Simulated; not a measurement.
**SiC (P6_3mc):Na_i (void), thermodynamic levels from a 108-atom cell**

Charge states of Na_i (void) in SiC (P6_3mc), set against the band edges. Model: a cell of 108 host atoms with 1 Na put in.

Main program and level: unnamed code; place-levels on r2SCAN runs: charge-transition levels and formation energies with image-charge correction and potential alignment at the atomic sites; PAW set soft_1.

**What experiment says.**

“Charge spill-out and work function of few-layer graphene on SiC(0001)” (2018, arxiv:1806.04908) quotes from earlier work for SiC, 6H (bulk crystal, literature): band gap (indirect gap, experimental literature value) 3.03 eV [Literature value cited in passing in the theory part; temperature and measurement method …].

This is a report of a sequence of runs, with most program output left out.

## 1. Starting point

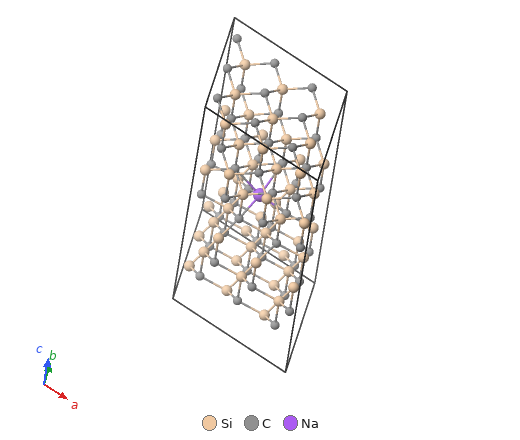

The cell as given, from a free direction (silicon light orange, carbon grey, sodium purple).

The cell holds 109 atoms: 54 Si, 54 C and 1 Na. Cell: a = 9.236 Å, b = 9.236 Å, c = 15.108 Å, α = 90.0°, β = 90.0°, γ = 120.0°. It derives from SiC (space group P6_3mc). Nearest the centre at fractional (0.111, 0.222, 0.437): Na109 at 0.00 Å, Si5 at 2.01 Å, Si53 at 2.01 Å, Si17 at 2.01 Å, C8 at 2.01 Å, C56 at 2.01 Å, C20 at 2.01 Å, Si74 at 2.37 Å.

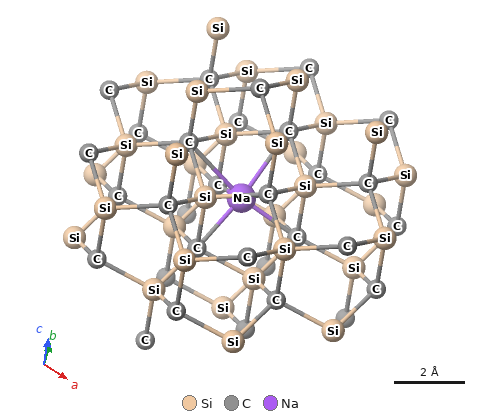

The atoms within 5 Å of the centre.

Screening for the image-charge correction: ε∞ = (7.09, 7.09, 7.35), ε0 = (10.43, 10.43, 10.95), computed on the host (DFPT, PBEsol, on the r2SCAN cell), and a cell off the functional's own equilibrium shifts the ionic part.

The cell's shortest repeat is 9.2 Å.

## 2. Charge states

A transition level is the Fermi level at which two charge states cost the same, so each charge needs its own total energy, at its own relaxed structure.

Random displacements of about 0.05 Å break the site symmetry at the start, so that the relaxation can reach a distorted minimum if there is one. Forces are taken at one point at (¼, ¼, ¼). The cell holds 1 electron fewer than the neutral one, with a uniform background that keeps it neutral on the whole.

The sampling was tested on the host first: at the k-points planned (1x1x1 shifted 0.25 0.25 0.25) its energy lies -0.041 eV an atom from the dense-mesh value, a large miss, so this sampling is coarse for the host.

One of the inputs; charge, spin and start change from state to state.

The input, qp1.relax/input.yaml:

```yaml
crystal:
  lattice:
    - [3.07866498, 0.0, 0.0]
    - [-1.53933249, 2.66620208, 0.0]
    - [0.0, 0.0, 15.1078644]
  atoms:
    - { symbol: Si, position: [0.33333333, 0.66666667, 0.8329854] }
    - { symbol: Si, position: [0.66666667, 0.33333333, 0.3329854] }
    - { symbol: Si, position: [0.66666667, 0.33333333, 0.66650102] }
    - { symbol: Si, position: [0.33333333, 0.66666667, 0.16650102] }
    - { symbol: Si, position: [0.0, 0.0, 0.49972248] }
    - { symbol: Si, position: [0.0, 0.0, 0.99972248] }
    - { symbol: C, position: [0.0, 0.0, 0.87436694] }
    - { symbol: C, position: [0.0, 0.0, 0.37436694] }
    - { symbol: C, position: [0.33333333, 0.66666667, 0.70799668] }
    - { symbol: C, position: [0.66666667, 0.33333333, 0.20799668] }
    - { symbol: C, position: [0.66666667, 0.33333333, 0.54152848] }
    - { symbol: C, position: [0.33333333, 0.66666667, 0.04152848] }
  supercell: [3, 3, 1]
  defects:
    - { interstitial: { symbol: Na, position: [0.111111, 0.222222, 0.437048] } }
total_charge: 1
basis:
  ecutwfc: 500
  xc_grid: 2
hamiltonian:
  xc: r2scan
  pseudopotentials: { kind: paw, paw: { folder: soft_1 } }
kpoints:
  mp_grid: { grid: [1, 1, 1], shift: [0.25, 0.25, 0.25] }
scf:
  occupations: { method: fixed }
  max_iter: 60
output:
  forces: true
  charged_corrections:
    epsilon: [7.09, 7.09, 7.35]
    static_epsilon: [10.43, 10.43, 10.95]
relax:
  f_tol: 0.02
  max_steps: 80
  random_displacement: { amplitude: 0.05, seed: 1960 }
checkpoint:
  write: "../qp1.relax.run"
  compress: false
  write_wavefunctions: true
  write_every: 100000
```

Command:

```bash
dft run input.yaml --threads 4 --pin off --max-ram 15073MiB --backend cpu --events-out ev --progress --plain --runs-dir out
```

Defect states can disperse in a cell of this size, so the energy is taken again at a 2×2×2 shifted mesh, on the relaxed structure.

The run of this state that the levels use, under r2SCAN:

The input, qp1.point/input.yaml:

```yaml
crystal:
  checkpoint: "../qp1.relax.run"
  host: checkpoint
total_charge: 1
basis:
  ecutwfc: 500
  xc_grid: 2
hamiltonian:
  xc: r2scan
  pseudopotentials: { kind: paw, paw: { folder: soft_1 } }
kpoints:
  mp_grid: { grid: [2, 2, 2], shift: [0.5, 0.5, 0.5] }
scf:
  occupations: { method: fermi_dirac, width: 0.01 }
  max_iter: 60
output:
  forces: true
  eigenvalues: true
  charged_corrections:
    epsilon: [7.09, 7.09, 7.35]
    static_epsilon: [10.43, 10.43, 10.95]
    defect_position: [0.111111, 0.222222, 0.437048]
  eigenstates: { localisation: true }
  populations: true
  band_densities: [{ bands: [v1, v1] }, { bands: [c1, c1] }]
  write_density: true
  write_potential: true
  volumetric_format: npy
checkpoint:
  read: "../qp1.relax.run"
  write: "../qp1.point.run"
  compress: false
  write_wavefunctions: false
  write_every: 100000
```

Relaxations under r2SCAN at one point at (¼, ¼, ¼); times on 4 threads of Arm Neoverse V1, shared host:

```
charge  moment (μB)  occupations    outcome  steps  largest displacement against the far atoms (Å)     time
     0            1        fixed  converged      7                                            0.20  9.5 min
    +1            0        fixed  converged      6                                            0.18  3.4 min
```

Single points under r2SCAN at a 2×2×2 shifted mesh; times on 4 threads of Arm Neoverse V1, shared host:

| charge | moment (μB) | occupations | outcome | time |
| --- | --- | --- | --- | --- |
| 0 | 1 | fermi-dirac | converged | 9.9 min |
| +1 | 0 | fermi-dirac | converged | 3.5 min |

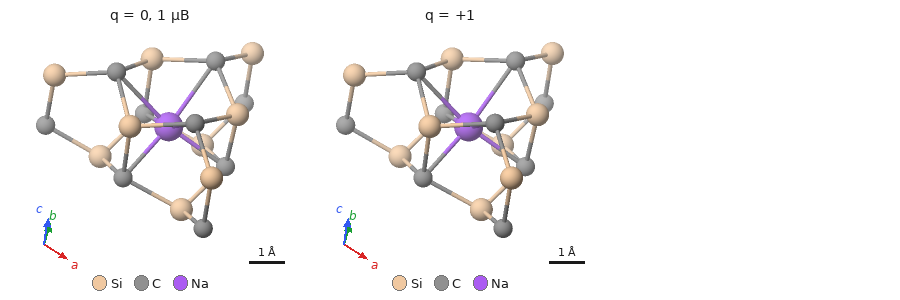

The structures near the centre after relaxation with r2SCAN, by charge.

Distances (Å) from Na109 to the nearest atoms after relaxation with r2SCAN:

| charge | moment (μB) | 1. | 2. | 3. | 4. | 5. | 6. |
| --- | --- | --- | --- | --- | --- | --- | --- |
| 0 | 1 | C 2.08 | C 2.08 | C 2.09 | Si 2.18 | Si 2.19 | Si 2.19 |
| +1 | 0 | C 2.08 | C 2.08 | C 2.08 | Si 2.18 | Si 2.18 | Si 2.18 |

## 3. place-levels, r2SCAN

A charged cell interacts with its images and the background, and its potential has another zero than the host's. place-levels removes the first by a point-charge model, screened by the static dielectric constant since the ions have relaxed around the charge, and the second by comparing potentials at atoms far from the defect.

The host is a run of the defect-free crystal in the same cutoffs, grids and k-points, so that basis and sampling errors cancel in part in the differences. The host is run in a cell of 12 atoms on a matching mesh. Its band edges are searched through the zone by a band path, so the gap is smaller than, or equal to, that on the mesh. Chemical potentials are energies per atom of Na (bcc), run with the same functional and cutoff.

The input, levels.point.yaml:

```yaml
host:
  run: host.point.run
states: [q0_M1.point.run, qp1.point.run]
geometry_from:
  q0_M1.point.run: q0_M1.relax.run
  qp1.point.run: qp1.relax.run
  host.point.run: host.relax.run
chemical_potentials:
  Na:
    energy: -1488.616329
    dataset: <sha256 of the dataset>
epsilon: [7.09, 7.09, 7.35]
static_epsilon: [10.43, 10.43, 10.95]
vertical:
  - { from: qp1.point.run, to: qp1.point_neutral.run }
```

Command:

```bash
dft place-levels levels.point.yaml -- --threads 4 --pin off --max-ram 15073MiB
```

It took 0.3 s on 4 threads of Arm Neoverse V1, shared host.

Levels between the charges placed, in eV above the valence top:

|  | gap (eV) | (+1/0) |
| --- | --- | --- |
| r2SCAN | 2.37 | 2.41 |

Corrections by state:

```
charge  moment (μB)  image terms and alignment (eV)  band filling (eV)                                  ε used  over the lowest of its charge, as the program ranks them, band filling apart (eV)
    +1          0.0                           0.279                  -  principal values (10.43, 10.43, 10.95)                                                                              0.000
     0          1.0                           0.000             -0.078                                       -                                                                              0.000
```

The charged structures listed were also run neutral, and place-levels reads from each pair, by the potential or the spins, how wide the charge is by which they differ; that can be the carrier of either run.

```csv
charge,rms radius (Å),spread where it is widest against the cell (Å),wide from (Å),reading
+1,7.3,3.79,1.39,wide
```

The neutral runs of these pairs need not share the spin of the lowest neutral state, and very wide values only mean spread over the cell.

From the program's caveats on the states, each cut to its opening words:

- charge +1: how wide its charge is, is not read beside other atoms or cores, and a band state would take no correction
- charge 0 (1 μB): a band-filling correction moves a carrier to the host's band edge, which changes its energy by -0.078 eV
- charge 0 (1 μB): its alignment with the host at atomic sites is doubtful: the mean over the far sites moves by -0.1007 eV from their farther parts to their nearer, more than [...]
- charge 0 (1 μB): its sublattices stand up to 0.0224 Å off the host's, which by the two runs' forces adds about +0.02 eV to its energy against the host's, and moves the band [...]
- charge 0 (1 μB): its moments are held at its close (magnetization.spin_locking), by a field of 0.042 eV a Bohr magneton, and its energy and levels are of the state that this [...]
- charge 0 (1 μB): flagged: stability check not made

The host's formation energy from the elements is -0.356 eV per atom; it sets how far the chemical potentials can move.

Limit set by the element alone; other compounds of these elements are not counted. Chemical potentials from the elements' reference states: C 0.00 eV, Si -0.71 eV, Na 0.00 eV. Formation energy by charge state (C-rich; gap 2.37 eV):

```csv
charge,at valence top (eV),at conduction bottom (eV),correction included (eV)
+1,4.48,6.85,0.28
0,6.89,6.89,-0.08
```

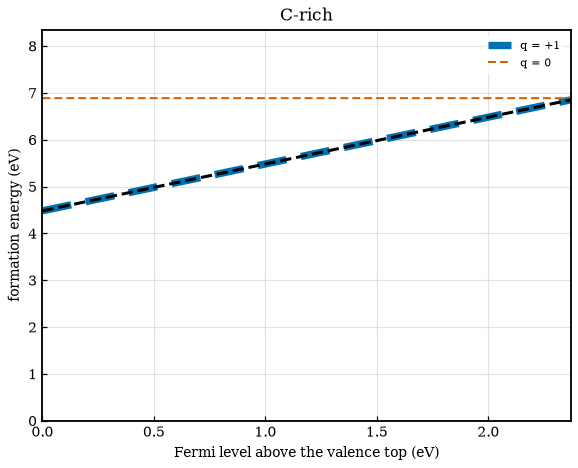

Formation energy against Fermi level; the thick line follows the lowest charge state.

Limit set by the element alone; other compounds of these elements are not counted. Chemical potentials from the elements' reference states: Si 0.00 eV, C -0.71 eV, Na 0.00 eV. Formation energy by charge state (Si-rich; gap 2.37 eV):

| charge | at valence top (eV) | at conduction bottom (eV) | correction included (eV) |
| --- | --- | --- | --- |
| +1 | 4.48 | 6.85 | 0.28 |
| 0 | 6.89 | 6.89 | -0.08 |

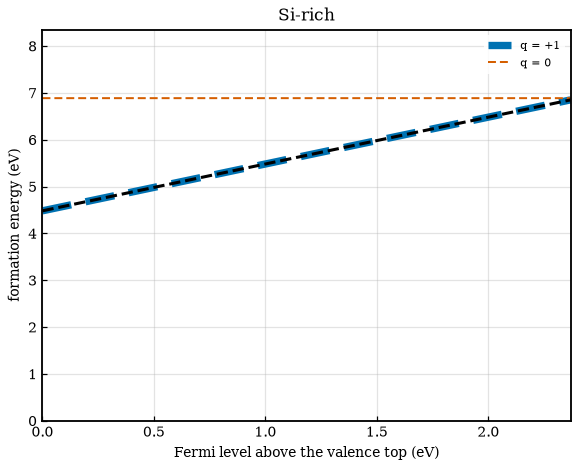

Formation energy against Fermi level; the thick line follows the lowest charge state.

## 4. Effect of the sampling

The relaxations' own energies give the levels at their sampling, for comparison.

The input, levels.relax_mesh.yaml:

```yaml
host:
  run: host.relax.run
states: [q0_M1.relax.run, qp1.relax.run]
chemical_potentials:
  Na:
    energy: -1488.616329
    dataset: <sha256 of the dataset>
```

Command:

```bash
dft place-levels levels.relax_mesh.yaml -- --threads 4 --pin off --max-ram 15073MiB
```

Run time: 0.11 s. Hardware: 4 threads.

Levels between neighbouring charges, in eV above the valence top:

|  | gap (eV) | (+1/0) |
| --- | --- | --- |
| one point at (¼, ¼, ¼) | 2.38 | 2.42 |
| a 2×2×2 shifted mesh | 2.37 | 2.41 |

Going from one point at (¼, ¼, ¼) to a 2×2×2 shifted mesh moves formation energies against the elements by up to 0.01 eV; band-filling terms, which differ between samplings, are in these energies.

## 5. What came out

| Item | Value |
| --- | --- |
| gap of the host | 2.37 eV (r2SCAN) |
| level (plus 1/0) | 2.41 eV above the valence top, past the conduction bottom (2.48 eV above the valence top without the band-filling term) |
| lowest of the charges placed, just above the valence top (0.02 eV) | +1 |
| lowest of the charges placed, just below the conduction bottom (0.02 eV) | +1 |
| lowest formation energy at mid-gap of the charges run, C-rich | 5.67 eV |
| lowest formation energy at mid-gap of the charges run, Si-rich | 5.67 eV |

Of the charges placed (0 and +1), +1 is the lowest from 0.02 eV above the valence top to 0.02 eV below the conduction bottom, a gap of 2.37 eV. Charges above +1 and below 0 were not placed, so these runs say nothing of levels that involve them. States placed: +1 at 0 μB; 0 at 1 μB. Other spin states or structures, where not listed, weren't placed. The program finds carriers beyond a band edge of the host and adds a band-filling term at charge 0 (-0.08 eV); steps to such a charge show no bound level, and a defect level inside a band would be read the same way. Na is taken at its element; compounds, which aren't counted here, bound the chemical potentials and would shift these formation energies. Going from one point at (¼, ¼, ¼) to a 2×2×2 shifted mesh moves formation energies against the elements by up to 0.01 eV; band-filling terms, which differ between samplings, are in these energies. The program doubts the alignment of potentials for at least one state, a sign that the cell is small. What this leaves open: r2SCAN makes the gap too small and tends to spread out bound carriers; force components of up to 0.20 eV/Å remain in a run at the final settings.

Computed beside measured:

```
                             quantity  measured           r2SCAN
band gap (least gap of the host) (eV)      3.03  2.37 (-0.66 eV)
```

Measured values from arxiv:1806.04908 (2018).

How well it matches: The band gap is off by -0.66 eV: a clear miss. Local and semilocal functionals usually give gaps below the measured ones. Zero-point and thermal motion shift the measured gap.

[Logs are printed without paths, hosts, clocks, repeated set-up lines and the standing remarks that a program may print on its own settings, such as how far it seeks lower states.]

[Hosts, paths, dates, database ids (printed as entryN), source tags and the programs' standing remarks are cut or masked in the printed files.]

[Where a table of states has a column of steps, it counts the stored structures, which are thinned; the runs took as many ionic steps or more.]

[A defect's name tells the site on which it was built; relaxed atoms can leave that site.]

[For some hosts the program warned that the k-mesh of the response run may be too coarse for force constants and the static dielectric constant; such warnings are not shown here.]
